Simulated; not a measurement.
# BAs: the best doping with holes

BAs (space group F4̄3m, No. 216), a = 4.777 Å, at 600 K. The bands were computed in Quantum ESPRESSO with PBE and spin–orbit coupling on 18 × 18 × 18 k-points. The curves assume rigid bands and one relaxation time τ for all carriers.

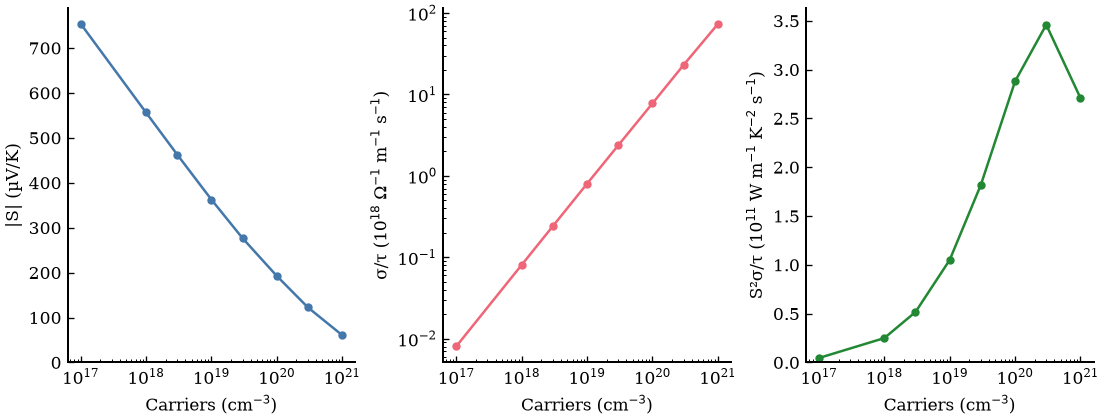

More holes conduct better but lower |S|; S²σ weighs the two. Of the dopings shown, 3 × 10²⁰ cm⁻³ gives the largest S²σ/τ, 3.46 × 10¹¹ W m⁻¹ K⁻² s⁻¹, with |S| = 123 µV/K. To turn this into a power factor one needs τ, which these bands don't give: with τ = 10 fs it would be 35 µW cm⁻¹ K⁻². Whether the crystal can be doped that far is another question.

Wall times in the study that this comes from, which may hold more runs than are used here (Quantum ESPRESSO's pw.x, BAs, 2 atoms, cutoff 80 Ry), all on 8 MPI ranks of Arm Neoverse V1, shared host:

| run | level | k-mesh | dense mesh | runs | wall time |
| --- | --- | --- | --- | --- | --- |
| SCF | PBE | 10×10×10 | – | 1 | 4.1 s |
| states at fixed density | PBE | 20×20×20 | 20×20×20 | 1 | 13 s |
| bands at fixed density | PBE | – | – | 8 | 1.2 to 7.3 s each |
| SCF | PBE | 8×8×8 | – | 4 | 2.8 to 5.1 s each |
| relaxation of atoms | PBE | 8×8×8 | – | 2 | 12 to 14 s each |
| SCF | PBE, spin-orbit | 10×10×10 | – | 1 | 14 s |
| states at fixed density | PBE, spin-orbit | 18×18×18 | 18×18×18 | 1 | 44 s |
| bands at fixed density | PBE, spin-orbit | – | – | 3 | 6.5 to 32 s each |

Each time is that of one step. Some steps read the files of earlier runs, which need not all be listed here.

[This study's Quantum ESPRESSO runs used version 7.5.]
